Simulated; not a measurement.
# InP: thermopower against doping

InP in the cubic space group F4̄3m; a = 5.861 Å. Bands from the unnamed code (r²SCAN and spin–orbit coupling, 14 × 14 × 14 k-points) were interpolated to a fine mesh. The curves assume rigid bands and one relaxation time τ for all carriers. The cell is the measured one.

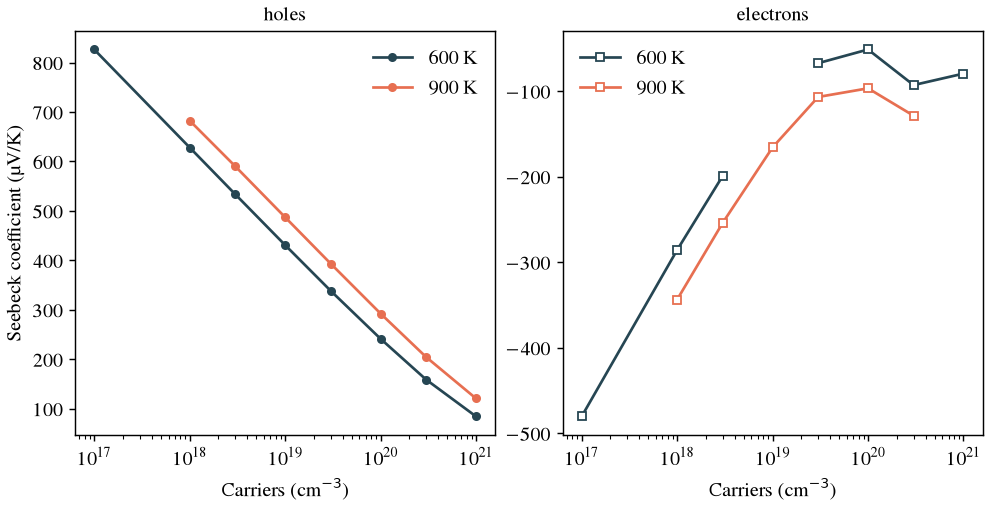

## Read from the plot

1. Which carriers give the larger |S| at 600 K and 10²⁰ cm⁻³?
2. What is S of electrons at 10¹⁸ cm⁻³ and 600 K?
3. What does heating to 900 K do to it?

## Answers

1. Holes: 241 µV/K against 51 µV/K.
2. About −286 µV/K.
3. |S| rises to 344 µV/K.

Points that the mesh of k-points doesn't resolve are missing. Points at which carriers of both signs conduct are left out, since they hang on the gap, which r²SCAN underestimates as a rule.

Values given without a source come from calculations.

Wall times in the study that this comes from, which may hold more runs than are used here (InP, 2 atoms), all on 4 threads of Arm Neoverse V2, shared host:

| program | run | level | k-mesh | cutoff | dense mesh | runs | wall time |
| --- | --- | --- | --- | --- | --- | --- | --- |
| unnamed code | SCF | r2SCAN | 8×8×8 | 500 eV | – | 1 | 1.8 s |
| unnamed code | SCF, dense-mesh levels and bands, from a saved state | r2SCAN | 8×8×8 | 500 eV | 14×14×14 | 1 | 4.6 s |
| unnamed code | SCF and states at listed k-points, from a saved state | r2SCAN | 8×8×8 | 500 eV | – | 1 | 6.3 s |
| BoltzTraP2 | BoltzTraP2 interpolation and integration | r2SCAN | – | – | 14×14×14 | 1 | 4.4 s |
| unnamed code | SCF and states at listed k-points | r2SCAN | 6×6×6 | 500 eV | – | 4 | 1.6 to 2.5 s each |
| unnamed code | relaxation of atoms and states at listed k-points | r2SCAN | 6×6×6 | 500 eV | – | 2 | 6.7 to 7.8 s each |
| unnamed code | SCF | r2SCAN, spin-orbit | 8×8×8 | 500 eV | – | 1 | 7.8 s |
| unnamed code | SCF, dense-mesh levels and bands, from a saved state | r2SCAN, spin-orbit | 8×8×8 | 500 eV | 14×14×14 | 1 | 21 s |
| unnamed code | SCF and states at listed k-points, from a saved state | r2SCAN, spin-orbit | 8×8×8 | 500 eV | – | 1 | 30 s |
